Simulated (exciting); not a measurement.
**A series of single points on HfGe**

System: HfGe (Pm-3m, 2 atoms in the cell).
Method: Kohn-Sham DFT of a periodic cell, PBE, all-electron LAPW+lo, shipped species files, no spin polarisation (exciting sodium).

The 7 runs differ only in the geometry, by an even scaling of the cell at fixed fractional positions. The structure was made by swapping elements on the sites of another compound; it need not be a known phase.

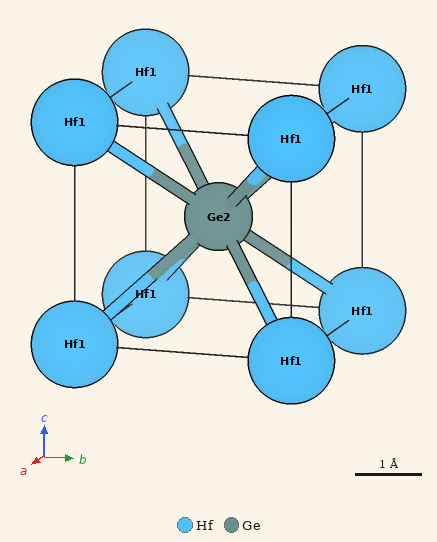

Figure 1. The structure of run 4 (ball-and-stick view of the cell of the calculation, seen slightly off an axis; atoms are numbered from 1 in the order of the input).

### Input of run 4
```
<input>
  <title>HfGe</title>
  <structure speciespath="./" tshift="false">
    <crystal scale="1">
      <basevect>6.615624781018 0.000000000000 0.000000000000</basevect>
      <basevect>0.000000000000 6.615624781018 0.000000000000</basevect>
      <basevect>0.000000000000 0.000000000000 6.615624781018</basevect>
    </crystal>
    <species speciesfile="Hf.xml" rmt="2.3">
      <atom coord="0.000000000000 0.000000000000 0.000000000000"/>
    </species>
    <species speciesfile="Ge.xml" rmt="2">
      <atom coord="0.500000000000 0.500000000000 0.500000000000"/>
    </species>
  </structure>
  <groundstate do="fromscratch" ngridk="8 8 8" rgkmax="9" gmaxvr="14" lmaxapw="10" lmaxmat="10" lmaxvr="8" xctype="GGA_PBE" stype="Fermi Dirac" swidth="0.00183747" nempty="14" ValenceRelativity="iora*" epsengy="1e-05" epspot="1e-05" maxscl="60" tforce="true" outputlevel="normal"/>
</input>
```

Command:
```bash
OMP_NUM_THREADS=1 exciting_smp
```

Lattice vectors (Å) and fractional positions of run 4:
```
   3.500838    0.000000    0.000000
   0.000000    3.500838    0.000000
   0.000000    0.000000    3.500838
Hf  0.000000  0.000000  0.000000
Ge  0.500000  0.500000  0.500000
```

Run 3 has the same physical settings and fractional positions; its lattice vectors (Å) are:
```
   3.477342    0.000000    0.000000
   0.000000    3.477342    0.000000
   0.000000    0.000000    3.477342
```

### Results, with one run withheld

```tsv
run	volume per atom (Å³)	free energy per atom, from the lowest run given (meV)
1	20.166	0.00
2	20.595	20.32
3	21.024	?
4	21.453	73.58
5	21.882	105.38
6	22.311	140.21
7	22.740	177.65
```

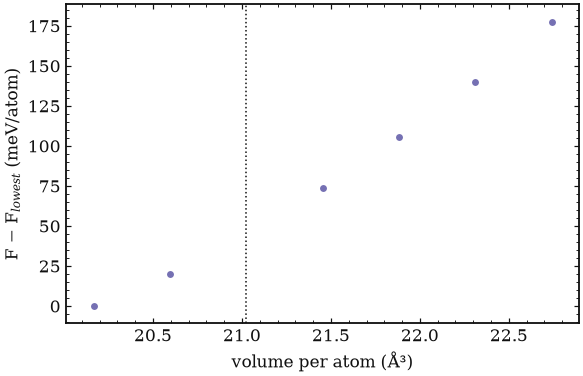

Figure 2. Free energy per atom of the runs given; the dotted line marks run 3.

Fit the runs given and predict run 3.

A cubic polynomial in V^(−2/3) (the Birch–Murnaghan form), fitted to the 6 runs given, misses them by at most 0.04 meV per atom. With x = V^(−2/3) − 0.12936 Å⁻², it reads F = 76.384 − 17758 x + 7.3128e+05 x² + 1.4837e+06 x³ (meV per atom). At run 3 it gives 45.03 meV per atom, and the run itself gives 45.11. The fit has no minimum inside this range.

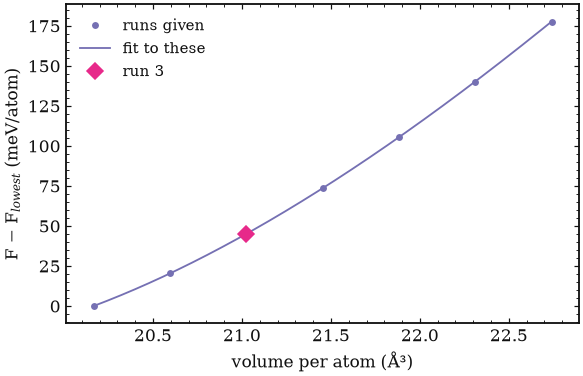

Figure 3. The fit and the withheld run.

### Some lines of the output (run 3)
```
[...]
 Total energy                               :    -17196.94582754
 Fermi energy                               :         0.34058451
 DOS at Fermi energy (states/Ha/cell)       :        93.22777540
 Absolute change in total energy   (target) :  0.137030E-03  ( 0.100000E-04)
 Total energy                               :    -17196.94583258
 Fermi energy                               :         0.34058450
 DOS at Fermi energy (states/Ha/cell)       :        93.22784467
 Absolute change in total energy   (target) :  0.503590E-05  ( 0.100000E-04)
 Total energy                               :    -17196.94582338
 Fermi energy                               :         0.34058449
 DOS at Fermi energy (states/Ha/cell)       :        93.22784902
 Absolute change in total energy   (target) :  0.919390E-05  ( 0.100000E-04)
 Total energy                               :    -17196.94582469
 DOS at Fermi energy (states/Ha/cell)       :        93.22784837
```

Notes: Spin–orbit coupling is left out, which matters for Hf.

Wall time of the runs with 2 atoms in the input: PBE equation of state (6 runs), 2.5 to 3.4 min each; PBE single point, 3 min. They ran on one thread of Arm Neoverse V1. The times give a sense of scale, and aren't a controlled comparison. The hosts were shared, so the times are rough.
